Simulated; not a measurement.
# TlGeH: a trial structure relaxed, part 2 of 4

Where does this trial cell of TlGeH go when cell and atoms are let free?

DFT PBE, scalar-relativistic, plane waves, PAW.

### 3 A loose first relaxation

The input, input.yaml:

```yaml
crystal:
  lattice:
    - [7.09382542, 0.0, 0.0]
    - [-3.54691271, 6.14343303, 0.0]
    - [0.0, 0.0, 4.07182781]
  atoms:
    - { symbol: Tl, position: [0.41458893, 0.41458893, 0.5] }
    - { symbol: Tl, position: [0.58541107, 0.0, 0.5] }
    - { symbol: Tl, position: [0.0, 0.58541107, 0.5] }
    - { symbol: Ge, position: [0.75882989, 0.75882989, 0.0] }
    - { symbol: Ge, position: [0.24117011, 0.0, 0.0] }
    - { symbol: Ge, position: [0.0, 0.24117011, 0.0] }
    - { symbol: H, position: [0.66666667, 0.33333333, 0.0] }
    - { symbol: H, position: [0.33333333, 0.66666667, 0.0] }
    - { symbol: H, position: [0.0, 0.0, 0.5] }
basis:
  ecutwfc: 420
kpoints:
  mp_grid: { grid: [3, 3, 4] }
hamiltonian:
  xc: pbe
scf:
  occupations: { method: gaussian, width: 0.1 }
  lower_state_search: "off"
output:
  forces: true
  stress: true
  eigenvalues: true
relax:
  adjacent_minimum: "off"
  f_tol: 0.04
  max_steps: 70
  cell: { stress_tol: 0.4 }
```

Command:

```bash
dft run input.yaml --threads 1 --pin off --max-ram 2560MiB --backend cpu --events-out ev --progress --plain --runs-dir out
```

What it wrote:

```text
Warning: RAYON_NUM_THREADS=1 ignored (pool sized by the plan → 1); use --threads N
Engine: dft, x86_64-unknown-linux-gnu
Pseudopotentials: kind: paw
Pseudopotential: Tl, paw, valence charge 13, recommended cutoff 420 eV (normal), Tl.paw
Pseudopotential: Ge, paw, valence charge 14, recommended cutoff 420 eV (normal), Ge.paw
Pseudopotential: H, paw, valence charge 1, recommended cutoff 420 eV (normal), H.paw
Functional definition: PBE
  parameter kappa = 0.804
  parameter beta = 0.06672455060314922
  exchange = pbe_x(kappa = kappa, mu = beta*pi^2/3)
  correlation = pbe_c(beta = beta)
Crystal: 9 atoms, lattice volume = 177.452 Å³
Basis set: ecut = 420 eV, 3475 PW (Γ), exchange–correlation on 96×96×60 points (8 copies of the dense FFT grid, shifted against one another)
Bands: 51, of which v1, the nominal top of the filled ones, is band 42 counted from 1 (41 counted from 0)
Symmetry: 12 space group operations
Space group: P-62m (ITA 189), of the structure as read, at distance tolerance 5.6e-5 Å
k-points: 9 of 36 (time reversal used)
Non-local potential: Tl, projectors of the file, l = 0: 2, l = 1: 2, l = 2: 2, l = 3: 1
Non-local potential: Ge, projectors of the file, l = 0: 2, l = 1: 2, l = 2: 3, l = 3: 1
Non-local potential: H, projectors of the file, l = 0: 2, l = 1: 1
PAW form: soft (Blöchl's): semilocal exchange-correlation on the pseudo side does not see the compensation charge
PAW one-centre angular grid: Tl, 590 points (default); XC on 64 Gauss nodes
PAW one-centre angular grid: Ge, 590 points (default); XC on 64 Gauss nodes
PAW one-centre angular grid: H, 110 points (default); XC on 64 Gauss nodes
Initial density: superposition of atomic densities (neutral atoms: chi_scale 0, normalization atom), corrected by the library's trained network
Initial wavefunctions: pseudopotential atomic-orbital guess
Functional: x = pbe(κ = 0.804, μ = 0.2195149727645171), c = pbe(β = 0.06672455060314922)
SCF iter   1: F=—  HF=-47259.592743 eV  |F-HF|=—  |Δ(HF+E_count)|=         —  Δρ=3.12e-3  dr2=3.03e-2  ethr=1.77e-3  ⟨swp⟩=5.6  Hψ=1595  notcnv=0  defer=1
preconditioner: auto → Resta (q_TF=auto, 2.409 Å⁻¹)  ε∞=3.4  [insulator: Δε(μ)=0.184 eV  Ē_g=16.497 eV  σ=0.100 eV  W_gap=0.64  n_scr=44 (ndim 8)  ℏωp=25.5 eV  f_vac=0.000  D(μ)=5.97/eV (n_scr^D=44)  ε∞_Penn≈3.4]
SCF iter   2: F=—  HF=-47259.581248 eV  |F-HF|=—  |Δ(HF+E_count)|=   1.15e-2  Δρ=9.35e-4  dr2=2.76e-3  ethr=3.60e-5  ⟨swp⟩=1.9  Hψ=543  notcnv=0  defer=2
SCF iter   3: F=—  HF=-47259.581019 eV  |F-HF|=—  |Δ(HF+E_count)|=   2.28e-4  Δρ=4.80e-4  dr2=4.72e-4  ethr=3.29e-6  ⟨swp⟩=2.0  Hψ=514  notcnv=0  defer=2
SCF iter   4: F=—  HF=-47259.581071 eV  |F-HF|=—  |Δ(HF+E_count)|=   5.11e-5  Δρ=1.46e-4  dr2=3.18e-5  ethr=5.62e-7  ⟨swp⟩=2.0  Hψ=540  notcnv=0  defer=2
SCF iter   5: F=—  HF=-47259.581110 eV  |F-HF|=—  |Δ(HF+E_count)|=   3.95e-5  Δρ=3.92e-5  dr2=1.94e-6  ethr=3.78e-8  ⟨swp⟩=2.0  Hψ=817  notcnv=0  defer=2
SCF iter   6: F=—  HF=-47259.581110 eV  |F-HF|=—  |Δ(HF+E_count)|=   2.09e-8  Δρ=1.14e-5  dr2=1.89e-7  ethr=2.31e-9  ⟨swp⟩=2.0  Hψ=817  notcnv=0  defer=2
SCF iter   7: F=-47259.581110 eV  HF=-47259.581110 eV  |F-HF|=1.46e-8  |Δ(HF+E_count)|=   1.11e-7  Δρ=3.83e-6  dr2=1.82e-8  ethr=1.19e-10  ⟨swp⟩=8.0  Hψ=1740  notcnv=0
SCF 1 converged in 7 iterations: F = -47259.581110 eV  dr2 = 1.82e-8
relax step   1: F+E_penalty+E_count = -47259.58111017 eV  Δ(F+E_penalty+E_count) = +0.000e0 eV  max|allowed force component| = 4.982e-1 eV/Å  Δτ_max = 0.0000 Å  P = -2.938 GPa  Ω = 177.452 Å³  (7 SCF iters, dr2 threshold 1.00e-7 eV, accepted)
Crystal: 9 atoms, lattice volume = 163.041 Å³
Basis set: ecut = 420 eV, 3211 PW (Γ), exchange–correlation on 96×96×60 points (8 copies of the dense FFT grid, shifted against one another)
Initial density: handed on by an earlier stage of this run
Initial wavefunctions: those handed on with the density
iter 1 solved again at ethr=1.30e-4 eV; its pass at ethr=3.10e-3 eV (dr2=1.09e-1 eV) is discarded
SCF iter   1: F=—  HF=-47259.876043 eV  |F-HF|=—  |Δ(HF+E_count)|=         —  Δρ=6.37e-3  dr2=1.08e-1  ethr=1.30e-4  ⟨swp⟩=1.2  Hψ=2060  notcnv=0
preconditioner: auto → Resta (q_TF=auto, 2.443 Å⁻¹)  ε∞=3.5  [insulator: Δε(μ)=0.109 eV  Ē_g=16.728 eV  σ=0.100 eV  W_gap=0.55  n_scr=44 (ndim 8)  ℏωp=26.7 eV  f_vac=0.000  D(μ)=3.46/eV (n_scr^D=26)  ε∞_Penn≈3.5]
SCF iter   2: F=—  HF=-47259.852843 eV  |F-HF|=—  |Δ(HF+E_count)|=   2.32e-2  Δρ=2.59e-3  dr2=9.71e-3  ethr=1.29e-4  ⟨swp⟩=2.0  Hψ=596  notcnv=0
preconditioner: auto → Kerker (q_TF=auto, 2.443 Å⁻¹)  [metal: Δε(μ)=0.079 eV  Ē_g=16.766 eV  σ=0.100 eV  W_gap=0.41  n_scr=44 (ndim 8)  ℏωp=26.7 eV  f_vac=0.000  D(μ)=4.38/eV (n_scr^D=32)]
SCF iter   3: F=—  HF=-47259.851264 eV  |F-HF|=—  |Δ(HF+E_count)|=   1.58e-3  Δρ=1.18e-3  dr2=2.69e-3  ethr=1.16e-5  ⟨swp⟩=2.6  Hψ=844  notcnv=0
SCF iter   4: F=—  HF=-47259.851044 eV  |F-HF|=—  |Δ(HF+E_count)|=   2.20e-4  Δρ=3.62e-4  dr2=2.85e-4  ethr=3.20e-6  ⟨swp⟩=2.0  Hψ=826  notcnv=0
SCF iter   5: F=—  HF=-47259.850811 eV  |F-HF|=—  |Δ(HF+E_count)|=   2.33e-4  Δρ=1.32e-4  dr2=3.89e-5  ethr=3.39e-7  ⟨swp⟩=2.0  Hψ=835  notcnv=0
SCF iter   6: F=—  HF=-47259.850805 eV  |F-HF|=—  |Δ(HF+E_count)|=   5.83e-6  Δρ=2.94e-5  dr2=1.65e-6  ethr=4.63e-8  ⟨swp⟩=2.0  Hψ=728  notcnv=0
SCF iter   7: F=-47259.850806 eV  HF=-47259.850806 eV  |F-HF|=2.89e-8  |Δ(HF+E_count)|=   6.05e-7  Δρ=9.46e-6  dr2=1.65e-7  ethr=1.07e-9  ⟨swp⟩=5.6  Hψ=1754  notcnv=0
SCF 2 converged in 7 iterations: F = -47259.850806 eV  dr2 = 1.65e-7
relax step   2: F+E_penalty+E_count = -47259.85080609 eV  Δ(F+E_penalty+E_count) = -2.697e-1 eV  max|allowed force component| = 1.767e-1 eV/Å  Δτ_max = 0.0955 Å  P = +0.719 GPa  Ω = 163.041 Å³  energy of the carried Pulay correction = +5.435e-3 eV  (7 SCF iters, dr2 threshold 9.00e-7 eV, accepted)
Crystal: 9 atoms, lattice volume = 161.503 Å³
Basis set: ecut = 420 eV, 3163 PW (Γ), exchange–correlation on 96×96×60 points (8 copies of the dense FFT grid, shifted against one another)
iter 1 solved again at ethr=1.23e-4 eV; its pass at ethr=3.10e-3 eV (dr2=1.03e-1 eV) is discarded
SCF iter   1: F=—  HF=-47259.998046 eV  |F-HF|=—  |Δ(HF+E_count)|=         —  Δρ=5.39e-3  dr2=1.03e-1  ethr=1.23e-4  ⟨swp⟩=1.1  Hψ=2301  notcnv=0
preconditioner: auto → Resta (q_TF=auto, 2.447 Å⁻¹)  ε∞=3.5  [insulator: Δε(μ)=0.179 eV  Ē_g=16.837 eV  σ=0.100 eV  W_gap=0.52  n_scr=32 (ndim 8)  ℏωp=26.8 eV  f_vac=0.000  D(μ)=5.30/eV (n_scr^D=32)  ε∞_Penn≈3.5]
SCF iter   2: F=—  HF=-47259.977088 eV  |F-HF|=—  |Δ(HF+E_count)|=   2.10e-2  Δρ=2.14e-3  dr2=6.46e-3  ethr=1.22e-4  ⟨swp⟩=2.0  Hψ=610  notcnv=0
preconditioner: auto → Kerker (q_TF=auto, 2.447 Å⁻¹)  [metal: Δε(μ)=0.170 eV  Ē_g=16.840 eV  σ=0.100 eV  W_gap=0.49  n_scr=32 (ndim 8)  ℏωp=26.8 eV  f_vac=0.000  D(μ)=5.25/eV (n_scr^D=32)]
SCF iter   3: F=—  HF=-47259.976196 eV  |F-HF|=—  |Δ(HF+E_count)|=   8.92e-4  Δρ=1.14e-3  dr2=2.05e-3  ethr=7.69e-6  ⟨swp⟩=1.0  Hψ=459  notcnv=0
SCF iter   4: F=—  HF=-47259.976052 eV  |F-HF|=—  |Δ(HF+E_count)|=   1.44e-4  Δρ=2.37e-4  dr2=1.01e-4  ethr=2.44e-6  ⟨swp⟩=2.0  Hψ=834  notcnv=0
SCF iter   5: F=—  HF=-47259.976064 eV  |F-HF|=—  |Δ(HF+E_count)|=   1.20e-5  Δρ=9.61e-5  dr2=1.23e-5  ethr=1.20e-7  ⟨swp⟩=2.0  Hψ=837  notcnv=0
SCF iter   6: F=—  HF=-47259.976054 eV  |F-HF|=—  |Δ(HF+E_count)|=   9.85e-6  Δρ=2.75e-5  dr2=1.74e-6  ethr=1.46e-8  ⟨swp⟩=2.0  Hψ=820  notcnv=0
SCF iter   7: F=-47259.976054 eV  HF=-47259.976054 eV  |F-HF|=3.60e-8  |Δ(HF+E_count)|=   4.34e-7  Δρ=8.14e-6  dr2=1.69e-7  ethr=1.07e-9  ⟨swp⟩=6.1  Hψ=1818  notcnv=0
SCF 3 converged in 7 iterations: F = -47259.976054 eV  dr2 = 1.69e-7
relax step   3: F+E_penalty+E_count = -47259.97605434 eV  Δ(F+E_penalty+E_count) = -1.252e-1 eV  max|allowed force component| = 2.783e-1 eV/Å  Δτ_max = 0.0741 Å  P = +1.685 GPa  Ω = 161.503 Å³  energy of the carried Pulay correction = +6.042e-3 eV  (7 SCF iters, dr2 threshold 9.00e-7 eV, accepted)
[... from here on, the SCF cycles and remarks between the steps are left out ...]
relax step   4: F+E_penalty+E_count = -47260.11404874 eV  Δ(F+E_penalty+E_count) = -1.380e-1 eV  max|allowed force component| = 1.543e-1 eV/Å  Δτ_max = 0.0638 Å  P = +1.015 GPa  Ω = 165.002 Å³  energy of the carried Pulay correction = +4.668e-3 eV  (7 SCF iters, dr2 threshold 9.00e-7 eV, accepted)
relax step   5: F+E_penalty+E_count = -47260.33430288 eV  Δ(F+E_penalty+E_count) = -2.203e-1 eV  max|allowed force component| = 4.243e-1 eV/Å  Δτ_max = 0.0670 Å  P = +1.093 GPa  Ω = 168.664 Å³  energy of the carried Pulay correction = +3.260e-3 eV  (7 SCF iters, dr2 threshold 9.00e-7 eV, accepted)
relax step   6: F+E_penalty+E_count = -47260.56809136 eV  Δ(F+E_penalty+E_count) = -2.338e-1 eV  max|allowed force component| = 2.803e-1 eV/Å  Δτ_max = 0.0922 Å  P = +1.456 GPa  Ω = 171.334 Å³  energy of the carried Pulay correction = +2.252e-3 eV  (7 SCF iters, dr2 threshold 9.00e-7 eV, accepted)
relax step   7: F+E_penalty+E_count = -47260.22686507 eV  Δ(F+E_penalty+E_count) = +3.412e-1 eV  max|allowed force component| = 2.312e0 eV/Å  Δτ_max = 0.1565 Å  P = +1.207 GPa  Ω = 184.493 Å³  energy of the carried Pulay correction = -2.498e-3 eV  (7 SCF iters, dr2 threshold 9.00e-7 eV, rejected (line search))
relax step   8: F+E_penalty+E_count = -47260.61306591 eV  Δ(F+E_penalty+E_count) = -4.497e-2 eV  max|allowed force component| = 1.525e-1 eV/Å  Δτ_max = 0.0277 Å  P = -0.417 GPa  Ω = 180.075 Å³  energy of the carried Pulay correction = -9.421e-4 eV  (9 SCF iters, accepted)
relax step   9: F+E_penalty+E_count = -47260.61969171 eV  Δ(F+E_penalty+E_count) = -6.626e-3 eV  max|allowed force component| = 2.422e-2 eV/Å  Δτ_max = 0.0264 Å  P = +0.049 GPa  Ω = 178.912 Å³  energy of the carried Pulay correction = -5.259e-4 eV  (6 SCF iters, dr2 threshold 9.00e-7 eV, accepted)
relax step  10: F+E_penalty+E_count = -47260.68755373 eV  Δ(F+E_penalty+E_count) = -6.786e-2 eV  max|allowed force component| = 1.250e-2 eV/Å  Δτ_max = 0.0000 Å  P = +0.661 GPa  Ω = 178.912 Å³  stress off target by 9.36e-1 GPa  SCF on the basis re-selected at this cell (its energy is not comparable with the rows above)  (7 SCF iters)
relax step  11: F+E_penalty+E_count = -47260.69975867 eV  Δ(F+E_penalty+E_count) = -1.220e-2 eV  max|allowed force component| = 2.283e-2 eV/Å  Δτ_max = 0.0100 Å  P = +0.145 GPa  Ω = 182.334 Å³  energy of the carried Pulay correction = -1.334e-3 eV  (5 SCF iters, dr2 threshold 9.00e-7 eV, accepted)
iter 1 solved again at ethr=5.92e-8 eV; its pass at ethr=3.10e-3 eV (dr2=4.97e-5 eV) is discarded
SCF iter   1: F=—  HF=-47260.695690 eV  |F-HF|=—  |Δ(HF+E_count)|=         —  Δρ=4.86e-4  dr2=1.14e-5  ethr=5.92e-8  ⟨swp⟩=3.0  Hψ=2757  notcnv=0
preconditioner: auto → Kerker (q_TF=auto, 2.398 Å⁻¹)  [metal: Δε(μ)=0.002 eV  Ē_g=16.790 eV  σ=0.100 eV  W_gap=0.01  n_scr=44 (ndim 8)  ℏωp=25.2 eV  f_vac=0.000  D(μ)=3.01/eV (n_scr^D=12)]
SCF iter   2: F=—  HF=-47260.699723 eV  |F-HF|=—  |Δ(HF+E_count)|=   4.03e-3  Δρ=2.46e-4  dr2=2.82e-6  ethr=1.36e-8  ⟨swp⟩=2.0  Hψ=557  notcnv=0
SCF iter   3: F=—  HF=-47260.701210 eV  |F-HF|=—  |Δ(HF+E_count)|=   1.49e-3  Δρ=1.30e-5  dr2=8.69e-8  ethr=3.36e-9  ⟨swp⟩=2.0  Hψ=556  notcnv=0
SCF iter   4: F=—  HF=-47260.701213 eV  |F-HF|=—  |Δ(HF+E_count)|=   3.10e-6  Δρ=3.44e-6  dr2=3.38e-8  ethr=1.03e-10  ⟨swp⟩=2.0  Hψ=819  notcnv=0
SCF iter   5: F=—  HF=-47260.701213 eV  |F-HF|=—  |Δ(HF+E_count)|=   2.19e-9  Δρ=2.19e-6  dr2=1.15e-8  ethr=4.03e-11  ⟨swp⟩=2.0  Hψ=719  notcnv=0
SCF iter   6: F=-47260.701213 eV  HF=-47260.701213 eV  |F-HF|=1.89e-10  |Δ(HF+E_count)|=   4.17e-8  Δρ=3.39e-7  dr2=3.31e-10  ethr=6.86e-12  ⟨swp⟩=4.1  Hψ=1463  notcnv=0
SCF 12 converged in 6 iterations: F = -47260.701213 eV  dr2 = 3.31e-10
relax step  12: F+E_penalty+E_count = -47260.70121295 eV  Δ(F+E_penalty+E_count) = -1.454e-3 eV  max|allowed force component| = 2.301e-2 eV/Å  Δτ_max = 0.0000 Å  P = +0.138 GPa  Ω = 182.334 Å³  stress off target by 2.37e-1 GPa  SCF on the basis re-selected at this cell (its energy is not comparable with the rows above)  (6 SCF iters)
basis re-selected at this cell: Δ(F+E_penalty+E_count) = -1.454e-3 eV, ΔP = -0.006 GPa vs the last step (what re-selecting the basis moved, of the pressure what is left beyond the Pulay correction that the steps carried, after the strain that the cell walked since its last selection, with what the two solves' SCF thresholds leave and, on support functions, any second-order correction that the steps lacked; it is no measure of the basis error at this ecutwfc). This SCF's stress stands 2.37e-1 GPa from its target on what of the cell is left free (relax.cell.stress_tol is 4.00e-1 GPa) and its largest allowed force component is 2.30e-2 eV/Å (relax.f_tol is 4.00e-2 eV/Å): within both
SCF converged after 6 iterations
Free energy (F): -47260.701213 eV
Harris-Foulkes:  -47260.701213 eV  (|F-HF|=1.89e-10)
Internal energy: -47260.686137 eV  (E = F + TS)
E sigma→0 (E₀):  -47260.693675 eV
Entropy (-TS):   -0.015076 eV (-1.675 meV/atom)
Fermi energy:    7.527390 eV
--- Per-component energies (eV) ---
  E_band       = -546.305119
  E_kinetic    = 1362.623083
  E_local      = -11153.859419  (includes V_loc(G=0)·N_el)
  E_nonlocal   = 2201.694320
  E_hartree    = 4713.526069
  E_xc         = -943.349789
  E_vxc        = -650.710506  (∫ρ·V_xc dr)
  E_paw        = -36538.924884  (= ΣΔE_a)
  E_vpaw       = -1733.103582  (= ΣTr[D̂ρ^β])
  E_aug_tail   = -0.001916  (compensation charges beyond the density's cutoff)
  E_ewald      = -6902.393602
  E_smearing   = -0.015076  (= −TS)
  E_closure    = -0.000000  (closes the sum)
  Σ components = -47260.701213   (vs F -47260.701213, Δ=0.00e0)
--- Forces (eV/Å), atoms counted from 1 ---
  atom   1  Tl    -0.00531170    -0.00920013     0.00000000
  atom   2  Tl     0.01062339     0.00000000     0.00000000
  atom   3  Tl    -0.00531170     0.00920013     0.00000000
  atom   4  Ge     0.01150423     0.01992592     0.00000000
  atom   5  Ge    -0.02300847    -0.00000000     0.00000000
  atom   6  Ge     0.01150423    -0.01992592     0.00000000
  atom   7  H      0.00000000    -0.00000000     0.00000000
  atom   8  H      0.00000000    -0.00000000     0.00000000
  atom   9  H     -0.00000000     0.00000000     0.00000000
  max |Σ_I F_I| component: 1.98e-16 eV/Å
--- Stress (GPa, compression-positive) ---
        0.236886       0.000000       0.000000
       -0.000000       0.236886       0.000000
        0.000000       0.000000      -0.058440
  P = ⅓ Tr σ = 0.1384 GPa (1.384 kbar)
--- Band table (eV; the first three rows and the last of 9) ---
  k-point 0: bands = ["-17.2256", "-17.1746", "-17.1746", "-17.1498", "-17.1219", "-17.1113", "-17.1113", "-17.0961", "-17.0961", "-17.0786", "-17.0786", "-17.0760", "-17.0294", "-17.0294", "-16.9819", "-4.8320", "-4.1561", "-4.1426", "-4.1426", "-3.5419", "-3.5419", "-3.4904", "-3.4904", "-3.4809", "-3.4342", "-3.3122", "-3.3122", "-3.3026", "-3.2408", "-3.2194", "-3.2194", "-0.6679", "-0.6679", "-0.3741", "0.8463", "0.8463", "3.6657", "4.8128", "6.5904", "6.5904", "7.5254", "7.7394", "7.7394", "9.0340", "9.7626", "10.7606", "10.8164", "10.8164", "11.3588", "13.6482", "13.6482"]
  k-point 1: bands = ["-17.2034", "-17.1689", "-17.1569", "-17.1569", "-17.1235", "-17.1235", "-17.1090", "-17.0881", "-17.0881", "-17.0854", "-17.0793", "-17.0793", "-17.0277", "-17.0277", "-16.9811", "-3.9925", "-3.6073", "-3.6073", "-3.6053", "-3.5844", "-3.5844", "-3.5376", "-3.5095", "-3.4959", "-3.4959", "-3.4469", "-3.4469", "-3.4335", "-3.4335", "-3.4061", "-3.3580", "0.2461", "0.2461", "0.6294", "1.8025", "1.8025", "3.9483", "4.7311", "6.2309", "7.2009", "7.2009", "7.5278", "8.3716", "8.3716", "9.2483", "9.2483", "10.3281", "10.3287", "11.0962", "11.7941", "11.7941"]
  k-point 2: bands = ["-17.1869", "-17.1855", "-17.1454", "-17.1454", "-17.1356", "-17.1356", "-17.0975", "-17.0975", "-17.0948", "-17.0927", "-17.0577", "-17.0577", "-17.0246", "-17.0246", "-16.9804", "-3.8212", "-3.8212", "-3.7662", "-3.7505", "-3.6564", "-3.6564", "-3.4746", "-3.4616", "-3.4616", "-3.4250", "-3.4250", "-3.3790", "-3.1361", "-3.0370", "-3.0370", "-1.8117", "0.4039", "1.9106", "1.9106", "3.5740", "4.3056", "4.4476", "4.4476", "5.2303", "5.2303", "5.9738", "5.9738", "6.7136", "7.4321", "9.0140", "9.4676", "9.4676", "10.2436", "10.6958", "11.6486", "11.6486"]
  k-point 8: bands = ["-17.1869", "-17.1855", "-17.1454", "-17.1454", "-17.1356", "-17.1356", "-17.0976", "-17.0976", "-17.0948", "-17.0927", "-17.0577", "-17.0577", "-17.0247", "-17.0247", "-16.9803", "-3.8437", "-3.7909", "-3.7909", "-3.7035", "-3.7035", "-3.6595", "-3.4609", "-3.4609", "-3.4554", "-3.4297", "-3.4061", "-3.4061", "-3.0842", "-3.0842", "-3.0434", "-1.7149", "0.4211", "1.6853", "1.6853", "3.4968", "3.4968", "4.4957", "5.4595", "5.4595", "5.9334", "6.2661", "6.2661", "7.6874", "7.6874", "8.1609", "8.4341", "9.1255", "9.1255", "10.1165", "10.1165", "11.1565"]
--- Relaxed structure (10 steps of the walk, 9 accepted, 2 SCFs on fresh bases) ---
  F+E_penalty+E_count = -47260.70121295 eV   max|allowed force component| = 2.301e-2 eV/Å   (the final SCF, on the basis selected at the relaxed cell)
  cell:  # Å, volume = 182.3337 Å³
    - [8.245875743281792, 1.286529606834897e-33, 0.0]
    - [-4.122937871640896, 7.141137870131922, 0.0]
    - [0.0, 0.0, 3.096440032708712]
  atoms:
    - { symbol: Tl, position: [0.4522390740209745, 0.4522390740209746, 0.49999999999999994] }
    - { symbol: Tl, position: [0.5477609259790256, -1.8824691540714241e-19, 0.49999999999999994] }
    - { symbol: Tl, position: [-5.551115123125783e-17, 0.5477609259790255, 0.49999999999999994] }
    - { symbol: Ge, position: [0.8159008053598837, 0.8159008053598836, 0.0] }
    - { symbol: Ge, position: [0.18409919464011643, -1.8824691540714241e-19, 0.0] }
    - { symbol: Ge, position: [2.7755575615628914e-17, 0.18409919464011648, 0.0] }
    - { symbol: H, position: [0.6666666666666666, 0.3333333333333333, 0.0] }
    - { symbol: H, position: [0.3333333333333333, 0.6666666666666666, 0.0] }
    - { symbol: H, position: [-5.152755359307395e-19, -1.8824691540714227e-19, 0.49999999999999994] }
```

It took 2 min on 1 thread of Intel Xeon at 2.70GHz, shared host; peak memory 0.47 GiB.

The steps of the relaxation:

| step | energy from step 1 (eV/cell) | largest force component (eV/Å) | pressure (GPa) | volume (Å³) |
| --- | --- | --- | --- | --- |
| 1 | 0.0000 | 0.4982 | -2.94 | 177.45 |
| 2 | -0.2697 | 0.1767 | 0.72 | 163.04 |
| 3 | -0.3949 | 0.2783 | 1.68 | 161.50 |
| 4 | -0.5329 | 0.1543 | 1.01 | 165.00 |
| 5 | -0.7532 | 0.4243 | 1.09 | 168.66 |
| 6 | -0.9870 | 0.2803 | 1.46 | 171.33 |
| 7 | -0.6458 | 2.3117 | 1.21 | 184.49 |
| 8 | -1.0320 | 0.1525 | -0.42 | 180.08 |
| 9 | -1.0386 | 0.0242 | 0.05 | 178.91 |
| 10 | -1.1064 | 0.0125 | 0.66 | 178.91 |
| 11 | -1.1186 | 0.0228 | 0.14 | 182.33 |
| 12 | -1.1201 | 0.0230 | 0.14 | 182.33 |

Step 1 is the start. Steps 10, 12 each repeat the geometry before them on a plane-wave basis chosen anew, so the energy can jump there without any move. Step 7 was tried and not accepted.

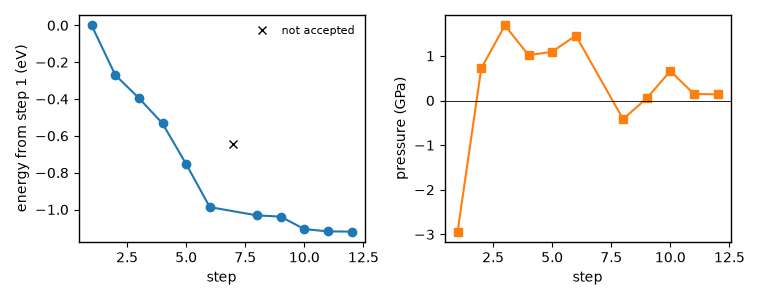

Energy and pressure along the relaxation.

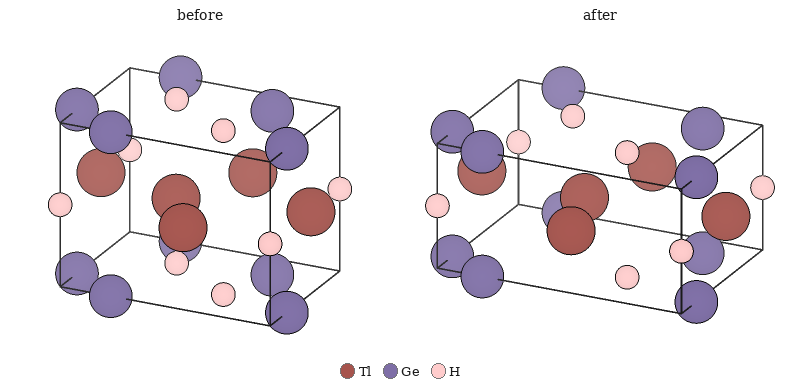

Before and after, at one scale.

|  | before | after | change |
| --- | --- | --- | --- |
| a (Å) | 7.094 | 8.246 | +16.2 % |
| b (Å) | 7.094 | 8.246 | +16.2 % |
| c (Å) | 4.072 | 3.096 | -24.0 % |
| volume (Å³/atom) | 19.72 | 20.26 | +2.8 % |
| shortest distance (Å) | 2.659 | 2.168 | -18.5 % |
| space group (0.01 Å) | P-62m | P-62m | same |

Forces and stress were held to the start's 12 operations: a distortion of lower symmetry was not tested.

(Continued in part 3 of 4.)
